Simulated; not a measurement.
**Bands, cutoff and cost in G0W0 for CaH2O2 (Portlandite)**

Wanted: a G0W0 gap for CaH2O2 (Portlandite) that is converged in bands and cutoff, or an estimate of the limit.

Method: G0W0 on PBEsol, plane waves, PAW.

## Step 1: Set-up

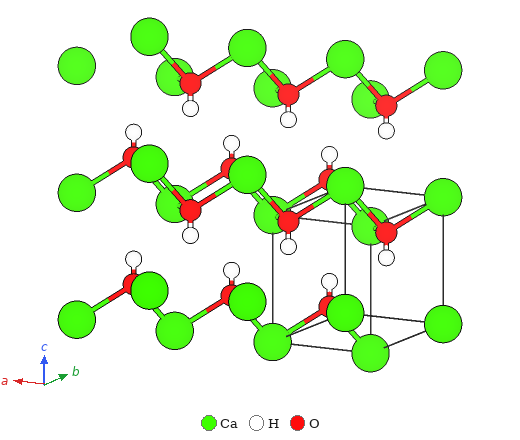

Start, viewed from a free direction; calcium green, hydrogen white, oxygen red. 3×1×2 cells are drawn. Bonds to atoms that aren't drawn are left out. Some periodic images of atoms are drawn too.

Geometry: measured cell, ions relaxed with PBEsol. The runs that relaxed it are not among those shown. The default PAW set here is soft_2. Its files were made with PBE.

## Step 2: 57 empty bands, screening to 60 eV

G0W0 replaces the xc potential by the self-energy, built once from these orbitals. Only a window of levels is corrected, while the sums run over the empty bands that the input names.

input.yaml

```yaml
crystal:
  lattice:
    - [3.589, 0.0, 0.0]
    - [-1.7945, 3.1081651742, 0.0]
    - [0.0, 0.0, 4.911]
  atoms:
    - { symbol: Ca, position: [0.0, 0.0, 0.0] }
    - { symbol: H, position: [0.3333333333, 0.6666666667, 0.5697504016] }
    - { symbol: H, position: [0.6666666667, 0.3333333333, 0.4302495984] }
    - { symbol: O, position: [0.3333333333, 0.6666666667, 0.7682643583] }
    - { symbol: O, position: [0.6666666667, 0.3333333333, 0.2317356417] }
kpoints:
  mp_grid: { grid: [6, 6, 4] }
hamiltonian:
  xc: pbesol
scf:
  occupations: { method: fixed }
gw:
  n_empty_bands: 57
  ecut_chi: 60
  qp_bands: [v2, c2]
  qp_kpoints: band_edges
  screening: { model: contour_deformation }
```

On the command line:

```
$ dft run input.yaml --threads 3 --pin off --max-ram 92160MiB --backend cuda --events-out ev --progress --plain --runs-dir out --devices 1 --max-vram 13GiB
```

Numbers of over 12 decimals in the logs are rounded to 6 here.

The program printed:

```text
GPUs: using 1 of 1 available (devices: 1).
Engine: dft, x86_64-unknown-linux-gnu
Pseudopotentials: kind: paw
Pseudopotential: Ca, paw, valence charge 10, recommended cutoff 420 eV (normal), Ca.paw
Pseudopotential: H, paw, valence charge 1, recommended cutoff 420 eV (normal), H.paw
Pseudopotential: O, paw, valence charge 6, recommended cutoff 420 eV (normal), O.paw
Functional definition: PBEsol
  exchange = pbesol_x
  correlation = pbesol_c
device memory: the entry about to start is reckoned to put 0.6 GiB on a device that reports 50.1 GiB free (of which the cap on the GPU budget leaves the run 13.0 GiB)
GPU FFT provider: cuFFT
GPU libraries: cuBLAS 13.8.2, cuFFT 12.4.0, cuSOLVER 12.3.4
Crystal: 5 atoms, lattice volume = 54.783 Å³
Basis set: ecut = 420 eV, 1055 PW (Γ)
Bands: 17, of which v1, the nominal top of the filled ones, is band 12 counted from 1 (11 counted from 0)
Symmetry: 12 space group operations
Space group: P-3m1 (ITA 164), of the structure as read, at distance tolerance 3.8e-5 Å
k-points: 24 of 144
Non-local potential: Ca, projectors of the file, l = 0: 3, l = 1: 2, l = 2: 2
Non-local potential: H, projectors of the file, l = 0: 2, l = 1: 1
Non-local potential: O, projectors of the file, l = 0: 2, l = 1: 2, l = 2: 1
PAW form: soft (Blöchl's): semilocal exchange-correlation on the pseudo side does not see the compensation charge
PAW frozen core: Ca, regenerated for the run's functional, and the local potential with it (the file was generated under x = pbe(κ = 0.804, μ = 0.219515), c = pbe(β = 0.066725))
PAW frozen core: O, regenerated for the run's functional, and the local potential with it (the file was generated under x = pbe(κ = 0.804, μ = 0.219515), c = pbe(β = 0.066725))
PAW one-centre angular grid: Ca, 110 points (default); XC on 64 Gauss nodes
PAW one-centre angular grid: H, 110 points (default); XC on 64 Gauss nodes
PAW one-centre angular grid: O, 110 points (default); XC on 64 Gauss nodes
Initial density: superposition of atomic densities (neutral atoms: chi_scale 0, normalization atom), corrected by the library's trained network
Initial wavefunctions: pseudopotential atomic-orbital guess
GPU buffer pool allocated for 20736 grid points (all kernels)
GPU transforms: local potential and band sums: pruned to the plane-wave sphere, on 24×24×36
Functional: x = pbesol(κ = 0.804, μ = 0.123457), c = pbesol(β = 0.046)
SCF iter   1: F=—  HF=-2951.267982 eV  |F-HF|=—  |Δ(HF+E_count)|=         —  Δρ=1.08e-2  dr2=5.16e-2  ethr=1.77e-3  ⟨swp⟩=4.5  Hψ=2042  notcnv=0  defer=51
preconditioner: auto → none  [insulator: Δε(μ)=3.911 eV  Ē_g=16.844 eV  n_scr=8 (ndim 8)  ℏωp=23.5 eV  f_vac=0.055  ε∞_Penn≈3.0]
SCF iter   2: F=—  HF=-2951.259928 eV  |F-HF|=—  |Δ(HF+E_count)|=   8.05e-3  Δρ=6.53e-3  dr2=1.68e-2  ethr=2.15e-4  ⟨swp⟩=2.1  Hψ=834  notcnv=0  defer=70
SCF iter   3: F=—  HF=-2951.255139 eV  |F-HF|=—  |Δ(HF+E_count)|=   4.79e-3  Δρ=1.52e-3  dr2=6.00e-4  ethr=7.01e-5  ⟨swp⟩=2.2  Hψ=611  notcnv=0  defer=72
SCF iter   4: F=—  HF=-2951.254970 eV  |F-HF|=—  |Δ(HF+E_count)|=   1.69e-4  Δρ=1.78e-4  dr2=1.88e-5  ethr=2.50e-6  ⟨swp⟩=2.8  Hψ=756  notcnv=0  defer=70
SCF iter   5: F=—  HF=-2951.254971 eV  |F-HF|=—  |Δ(HF+E_count)|=   8.92e-7  Δρ=8.33e-5  dr2=2.70e-6  ethr=7.83e-8  ⟨swp⟩=2.5  Hψ=673  notcnv=0  defer=40
SCF iter   6: F=—  HF=-2951.254971 eV  |F-HF|=—  |Δ(HF+E_count)|=   6.93e-7  Δρ=2.13e-5  dr2=1.27e-7  ethr=1.13e-8  ⟨swp⟩=2.1  Hψ=542  notcnv=0  defer=37
SCF iter   7: F=-2951.254972 eV  HF=-2951.254972 eV  |F-HF|=6.81e-9  |Δ(HF+E_count)|=   2.23e-7  Δρ=3.55e-6  dr2=4.00e-9  ethr=4.17e-10  ⟨swp⟩=9.5  Hψ=2398  notcnv=0
SCF 1 converged in 7 iterations: F = -2951.254972 eV  dr2 = 4.00e-9
  greatest PAW one-centre occupation: 0.996 electrons in one spin orbital (limit 2), on the Ca atom at site 0 (counted from 0), in its partial waves of l = 0
device memory: the entry about to start is reckoned to put 0.6 GiB on a device that reports 48.3 GiB free (of which the cap on the GPU budget leaves the run 13.0 GiB)
NSCF: frozen V_eff on 24 k-points, pencils in batches of 32, up to order 68
the band table was solved once the SCF had ended and its energy, with any forces and stress, was formed, with the checks that follow a solve (2185 applications of the Hamiltonian). They found nothing against the state; the energy, forces and stress were not computed again (output.eigenvalues in the input reference)
device memory: the entry about to start is reckoned to put 1.4 GiB on a device that reports 48.3 GiB free (of which the cap on the GPU budget leaves the run 13.0 GiB)
NSCF: frozen V_eff on 24 k-points, pencils in batches of 32, up to order 296
G₀W₀ screening: q 1/24
[... further progress lines ...]
SCF converged after 7 iterations
Free energy (F): -2951.254972 eV
Harris-Foulkes:  -2951.254972 eV  (|F-HF|=6.81e-9)
Internal energy: -2951.254972 eV  (E = F + TS)
E sigma→0 (E₀):  -2951.254972 eV
Fermi energy:    2.783506 eV
--- Per-component energies (eV) ---
  E_band       = -206.911704
  E_kinetic    = 656.616979
  E_local      = -1672.108621  (includes V_loc(G=0)·N_el)
  E_nonlocal   = 164.699024
  E_hartree    = 581.473815
  E_xc         = -299.641048
  E_vxc        = -380.804395  (∫ρ·V_xc dr)
  E_paw        = -1143.165970  (= ΣΔE_a)
  E_vpaw       = -138.266375  (= ΣTr[D̂ρ^β])
  E_aug_tail   = 0.002513  (compensation charges beyond the density's cutoff)
  E_ewald      = -1239.321034
  E_core_change = 0.189370  (= ΣΔE_core)
  E_smearing   = -0.000000  (= −TS)
  E_closure    = 0.000000  (closes the sum)
  Σ components = -2951.254972   (vs F -2951.254972, Δ=0.00e0)
--- Band table (eV; the first three rows and the last of 24) ---
  k-point 0: bands = [... 8 lower, 1.6393, 1.6393, 2.7835, 2.7835, 6.8109, 10.3419, 10.7349, 10.7349, ... 1 higher]
  k-point 1: bands = [... 8 lower, 1.7048, 1.7048, 2.6948, 2.6948, 7.4546, 10.1415, 10.6532, 10.6532, ... 1 higher]
  k-point 2: bands = [... 8 lower, 1.7840, 1.7840, 2.5929, 2.5929, 8.3416, 9.9333, 10.5746, 10.5746, ... 1 higher]
  k-point 23: bands = [... 8 lower, 1.6988, 1.6988, 1.7462, 1.9544, 10.6821, 10.6821, 10.9978, 11.6981, ... 1 higher]
--- G₀W₀: contour deformation, 5 samples at zero and on the imaginary axis and 2 off it, 144 q-points, 57 empty bands' worth ---
  eigenvalues of the whole cell's RPA ε∞ on this k-mesh (on a slab, of 1 + 4πα/V) = 2.4925, 2.7043, 2.7043; static W/v taken at q = 0 is 0.379941
  bands read: the sum over 69 bands ends inside a degenerate multiplet in 3 slots, whose members it reads at an even weight; the widest, k=0: bands 69 to 70 (counted from 1) at 1/2 each
  gw.qp_kpoints: band_edges: 20 of 24 stored k-points solved, in 1 pass; an edge of the gap read off the rows below is read off those points alone
    valence top: of the k-points left out ik 16 came nearest to being solved in a further pass, in band 12 (counted from 1, as in the quasiparticle table): it holds the edge there only if its correction is more favourable than any solved in that band by at least 0.509 eV; those differ by 0.131 eV
    conduction bottom: of the k-points left out ik 16 came nearest to being solved in a further pass, in band 13 (counted from 1, as in the quasiparticle table): it holds the edge there only if its correction is more favourable than any solved in that band by at least 2.233 eV; those differ by 1.311 eV
  `?` marks the rows in doubt; gw_qp.tsv's column doubts and the gw_qp event give each row's grounds
    ik  band        ε_KS         Σx   Σc(E_QP)       V_xc       Z   E_QP_lin       E_QP  E_QP is
     0    11      2.7835   -26.1358     4.6928   -20.2274  0.7785     1.5474     1.5680  root
     0    12      2.7835   -26.1358     4.6928   -20.2274  0.7785     1.5474     1.5680  root
     0    13      6.8109    -6.1677    -3.3080   -10.5755  0.8533     7.9205     7.9107  root
     0    14     10.3419    -7.7846    -4.5690   -15.0079  0.8248    13.1056    12.9961  root ?
     1    11      2.6948   -26.0197     4.7054   -20.0736  0.7778     1.4323     1.4541  root
     1    12      2.6948   -26.0197     4.7054   -20.0736  0.7778     1.4323     1.4541  root
     1    13      7.4546    -6.5493    -3.3129   -11.0696  0.8481     8.6749     8.6621  root
     1    14     10.1415    -6.5831    -4.3408   -13.2978  0.8325    12.5936    12.5153  root
     2    11      2.5929   -25.8983     4.7248   -19.9007  0.7770     1.2967     1.3202  root
     2    12      2.5929   -25.8983     4.7248   -19.9007  0.7770     1.2967     1.3202  root
     2    13      8.3416    -6.7823    -3.3654   -11.5083  0.8398     9.7212     9.7022  root
     2    14      9.9333    -6.0116    -4.1990   -12.3861  0.8369    12.1698    12.1087  root
     3    11      2.1915   -24.5800     4.4958   -18.7726  0.7780     0.8541     0.8800  root
     3    12      2.6592   -25.9271     4.6836   -20.0104  0.7779     1.4047     1.4263  root
     3    13      7.5725    -7.3246    -3.1692   -11.7317  0.8446     8.8238     8.8104  root
     3    14      9.8219    -6.7645    -4.0850   -13.0797  0.8366    12.1135    12.0521  root
     4    11      2.3265   -25.1581     4.5917   -19.2716  0.7776     1.0070     1.0319  root
     4    12      2.4777   -25.6379     4.6921   -19.6648  0.7768     1.1727     1.1968  root
     4    13      8.0226    -7.1213    -3.2702   -11.7035  0.8424     9.3509     9.3347  root
     4    14      9.7304    -6.5137    -4.1737   -12.9694  0.8373    12.0776    12.0125  root
     5    11      2.3000   -25.3942     4.6745   -19.4068  0.7764     0.9613     0.9872  root
     5    12      2.5153   -25.7637     4.7090   -19.7731  0.7769     1.2097     1.2338  root
     5    13      8.5179    -6.7063    -3.4392   -11.5916  0.8402     9.9857     9.9639  root
     5    14     10.1016    -6.8195    -4.4157   -13.7319  0.8320    12.6856    12.5982  root
     6    11      2.1812   -24.9813     4.6092   -19.0481  0.7766     0.8306     0.8573  root
[...]
21    11      1.5407   -24.0144     4.5890   -18.0078  0.7733     0.0892     0.1232  root
    21    12      2.5782   -25.9301     4.7199   -19.9291  0.7777     1.2733     1.2971  root
    21    13      9.5701    -6.3770    -3.9333   -12.3518  0.8353    11.6646    11.6116  root
    21    14      9.8568    -7.8251    -3.8677   -13.8082  0.8307    12.0280    11.9723  root
    22    11      1.6215   -24.2683     4.6134   -18.2646  0.7733     0.1990     0.2312  root
    22    12      2.3638   -25.5060     4.7017   -19.4765  0.7768     1.0095     1.0360  root
    22    13     10.0368    -6.5703    -4.0930   -12.8303  0.8313    12.2692    12.2038  root
    22    14     10.1842    -7.9052    -4.0379   -14.1874  0.8276    12.4963    12.4284  root
```

It took 18 s on 1 × NVIDIA H100 80GB HBM3 (shared by 6 runs) with 3 threads of AMD EPYC 7R13 (Zen 3), shared host; peak memory 1 GiB; 17 s of CPU time.

This step gave:

| Item | Value |
| --- | --- |
| bands summed | 69 |
| RPA ε∞ on this mesh (eigenvalues) | 2.492, 2.704, 2.704 |
| plane waves in the screening matrix | 55 |
| q-points in the mesh | 144 |
| G0W0 gap on the mesh | 6.343 eV |
| k of the valence top | 0, 0, 0 |
| k of the conduction bottom | 0, 0, 0 |
| starting gap on the mesh | 4.027 eV |
| Z at the valence top | 0.7785 |
| Z at the conduction bottom | 0.8533 |
| least direct G0W0 gap on the computed points | 6.343 eV |

The gap on the mesh goes from 4.03 eV to 6.34 eV, a correction of +2.32 eV. Between the two edge states, bare exchange in place of the xc potential would open the gap by 10.32 eV, and correlation takes back 8.00 eV.

## Step 3: 163 empty bands, screening to 120 eV

Another rung: the empty bands reach about as high as the screening cutoff, so the two stay in balance.

input.yaml, as its differences from that of step 2:

```diff
@@ -18,4 +18,4 @@
 gw:
-  n_empty_bands: 57
-  ecut_chi: 60
+  n_empty_bands: 163
+  ecut_chi: 120
   qp_bands: [v2, c2]
```

The program printed:

```text
GPUs: using 1 of 1 available (devices: 1).
[...]
GPU FFT provider: cuFFT
GPU libraries: cuBLAS 13.8.2, cuFFT 12.4.0, cuSOLVER 12.3.4
Crystal: 5 atoms, lattice volume = 54.783 Å³
Basis set: ecut = 420 eV, 1055 PW (Γ)
Bands: 17, of which v1, the nominal top of the filled ones, is band 12 counted from 1 (11 counted from 0)
Symmetry: 12 space group operations
[...]
k-points: 24 of 144
[...]
GPU buffer pool allocated for 20736 grid points (all kernels)
[...]
SCF iter   1: F=—  HF=-2951.267982 eV  |F-HF|=—  |Δ(HF+E_count)|=         —  Δρ=1.08e-2  dr2=5.16e-2  ethr=1.77e-3  ⟨swp⟩=4.5  Hψ=2042  notcnv=0  defer=51
[...]
SCF iter   7: F=-2951.254972 eV  HF=-2951.254972 eV  |F-HF|=6.81e-9  |Δ(HF+E_count)|=   2.23e-7  Δρ=3.55e-6  dr2=4.00e-9  ethr=4.17e-10  ⟨swp⟩=9.5  Hψ=2398  notcnv=0
SCF 1 converged in 7 iterations: F = -2951.254972 eV  dr2 = 4.00e-9
[...]
NSCF: frozen V_eff on 24 k-points, pencils in batches of 32, up to order 68
[...]
NSCF: frozen V_eff on 24 k-points
G₀W₀ screening: q 1/24
[... further progress lines ...]
SCF converged after 7 iterations
Free energy (F): -2951.254972 eV
[...]
Internal energy: -2951.254972 eV  (E = F + TS)
E sigma→0 (E₀):  -2951.254972 eV
Fermi energy:    2.783506 eV
[...]
--- Band table (eV; the first three rows and the last of 24) ---
  k-point 0: bands = [... 8 lower, 1.6393, 1.6393, 2.7835, 2.7835, 6.8109, 10.3419, 10.7349, 10.7349, ... 1 higher]
  k-point 1: bands = [... 8 lower, 1.7048, 1.7048, 2.6948, 2.6948, 7.4546, 10.1415, 10.6532, 10.6532, ... 1 higher]
  k-point 2: bands = [... 8 lower, 1.7840, 1.7840, 2.5929, 2.5929, 8.3416, 9.9333, 10.5746, 10.5746, ... 1 higher]
  k-point 23: bands = [... 8 lower, 1.6988, 1.6988, 1.7462, 1.9544, 10.6821, 10.6821, 10.9978, 11.6981, ... 1 higher]
[...]
0    11      2.7835   -26.1358     4.4435   -20.2274  0.7709     1.2883     1.3186  root
     0    12      2.7835   -26.1358     4.4435   -20.2274  0.7709     1.2883     1.3186  root
     0    13      6.8109    -6.1677    -3.3748   -10.5755  0.8508     7.8523     7.8439  root
     0    14     10.3419    -7.7846    -4.8162   -15.0079  0.8227    12.8333    12.7488  root
     1    11      2.6948   -26.0197     4.4603   -20.0736  0.7703     1.1771     1.2090  root
     1    12      2.6948   -26.0197     4.4603   -20.0736  0.7703     1.1771     1.2090  root
     1    13      7.4546    -6.5493    -3.4177   -11.0696  0.8456     8.5676     8.5572  root
     1    14     10.1415    -6.5831    -4.5638   -13.2978  0.8311    12.3531    12.2924  root
[...]
22    11      1.6215   -24.2683     4.3960   -18.2646  0.7671    -0.0304     0.0137  root
    22    12      2.3638   -25.5060     4.4684   -19.4765  0.7697     0.7652     0.8027  root
    22    13     10.0368    -6.5703    -4.2952   -12.8303  0.8300    12.0524    12.0016  root
    22    14     10.1842    -7.9052    -4.2652   -14.1874  0.8249    12.2529    12.2011  root
```

Elapsed: 37 s, on 1 × NVIDIA H100 80GB HBM3 (shared by 6 runs) with 3 threads; peak memory 1.2 GiB.

This step gave:

```
bands summed                                 : 175
RPA ε∞ on this mesh (eigenvalues)            : 2.467, 2.665, 2.665
plane waves in the screening matrix          : 183
q-points in the mesh                         : 144
G0W0 gap on the mesh                         : 6.525 eV
k of the valence top                         : 0, 0, 0
k of the conduction bottom                   : 0, 0, 0
starting gap on the mesh                     : 4.027 eV
Z at the valence top                         : 0.7709
Z at the conduction bottom                   : 0.8508
least direct G0W0 gap on the computed points : 6.525 eV
```

Against the run with 6×6×4 mesh, 57 empty bands, screening to 60 eV, the gap moves by +0.18 eV.

## Step 4: 351 empty bands, screening to 200 eV

input.yaml, as its differences from that of step 3:

```diff
@@ -18,4 +18,4 @@
 gw:
-  n_empty_bands: 163
-  ecut_chi: 120
+  n_empty_bands: 351
+  ecut_chi: 200.0
   qp_bands: [v2, c2]
```

The program printed:

```text
GPUs: using 1 of 1 available (devices: 1).
[...]
GPU FFT provider: cuFFT
GPU libraries: cuBLAS 13.8.2, cuFFT 12.4.0, cuSOLVER 12.3.4
Crystal: 5 atoms, lattice volume = 54.783 Å³
Basis set: ecut = 420 eV, 1055 PW (Γ)
Bands: 17, of which v1, the nominal top of the filled ones, is band 12 counted from 1 (11 counted from 0)
Symmetry: 12 space group operations
[...]
k-points: 24 of 144
[...]
1    14     10.1415    -6.5831    -4.6697   -13.2978  0.8302    12.2402    12.1865  root
[...]
22    11      1.6215   -24.2683     4.2087   -18.2646  0.7637    -0.2304    -0.1736  root
    22    12      2.3638   -25.5060     4.2575   -19.4765  0.7659     0.5417     0.5917  root
    22    13     10.0368    -6.5703    -4.3984   -12.8303  0.8292    11.9430    11.8984  root
    22    14     10.1842    -7.9052    -4.3911   -14.1874  0.8236    12.1196    12.0753  root
[key lines of the parts left out:]
SCF converged after 7 iterations
Free energy (F): -2951.254972 eV
Fermi energy:    2.783506 eV
```

It took 59 s on 1 × NVIDIA H100 80GB HBM3 (shared by 6 runs) with 3 threads; peak memory 1.7 GiB; 94 s of CPU time.

This step gave:

```yaml
bands_summed: 363
rpa_eps_infinity_on_this_mesh_eigenvalues: 2.458, 2.661, 2.661
plane_waves_in_the_screening_matrix: 329
g0w0_gap_on_the_mesh: 6.698 eV
k_of_the_valence_top: 0, 0, 0
k_of_the_conduction_bottom: 0, 0, 0
starting_gap_on_the_mesh: 4.027 eV
least_direct_g0w0_gap_on_the_computed_points: 6.698 eV
```

Against the run with 6×6×4 mesh, 163 empty bands, screening to 120 eV, the gap moves by +0.17 eV.

## Step 5: Changing the k mesh: 6×6×2 mesh, 163 empty bands, screening to 120 eV

Only the mesh changes. It samples the long-range screening, which converges on its own terms. Bands and cutoff differ from the step before, so it is read against an earlier run that matches them.

input.yaml, as its differences from that of step 4:

```diff
@@ -12,3 +12,3 @@
 kpoints:
-  mp_grid: { grid: [6, 6, 4] }
+  mp_grid: { grid: [6, 6, 2] }
 hamiltonian:
@@ -18,4 +18,4 @@
 gw:
-  n_empty_bands: 351
-  ecut_chi: 200.0
+  n_empty_bands: 163
+  ecut_chi: 120
   qp_bands: [v2, c2]
```

The program printed:

```text
GPUs: using 1 of 1 available (devices: 1).
[...]
GPU FFT provider: cuFFT
GPU libraries: cuBLAS 13.8.2, cuFFT 12.4.0, cuSOLVER 12.3.4
Crystal: 5 atoms, lattice volume = 54.783 Å³
Basis set: ecut = 420 eV, 1055 PW (Γ)
Bands: 17, of which v1, the nominal top of the filled ones, is band 12 counted from 1 (11 counted from 0)
Symmetry: 12 space group operations
[...]
k-points: 14 of 72
[...]
1    14      9.9332    -6.0018    -4.4108   -12.3860  0.8358    11.9541    11.9066  root
[...]
12    11      1.5405   -24.0189     4.3869   -18.0079  0.7667    -0.1301    -0.0836  root
    12    12      2.5779   -25.9296     4.4790   -19.9291  0.7700     1.0220     1.0564  root
    12    13      9.5700    -6.3717    -4.1396   -12.3518  0.8332    11.4526    11.4106  root
    12    14      9.8566    -7.8213    -4.0936   -13.8083  0.8273    11.7931    11.7500  root
[key lines of the parts left out:]
SCF converged after 7 iterations
Free energy (F): -2951.255661 eV
Fermi energy:    2.783227 eV
```

The job ended after 16 s (1 × NVIDIA H100 80GB HBM3 (shared by 6 runs) with 3 threads; peak memory 1.1 GiB).

Numbers from this step:

```
bands summed                                 : 175
RPA ε∞ on this mesh (eigenvalues)            : 2.457, 2.673, 2.673
plane waves in the screening matrix          : 183
G0W0 gap on the mesh                         : 6.513 eV
k of the valence top                         : 0, 0, 0
k of the conduction bottom                   : 0, 0, 0
starting gap on the mesh                     : 4.028 eV
least direct G0W0 gap on the computed points : 6.513 eV
```

Against the run with 6×6×4 mesh, 163 empty bands, screening to 120 eV, the gap moves by −0.012 eV.

(Part 1 of 2 ends here.)

[Paths, hosts, dates, memory and timing lines, banners, echoed tables and standing remarks are left out of the program output.]

[Logs are printed without paths, hosts, clocks, repeated set-up lines and the standing remarks that a program may print on its own settings, such as how far it seeks lower states.]

[Runs of the session that timed out or met a known fault of the program may be left out.]

[Cells called generated may have been cut or substituted from an entry of the Crystallography Open Database or the Materials Project.]

[Hosts, paths, dates, database ids (printed as entryN), source tags and the programs' standing remarks are cut or masked in the printed files.]
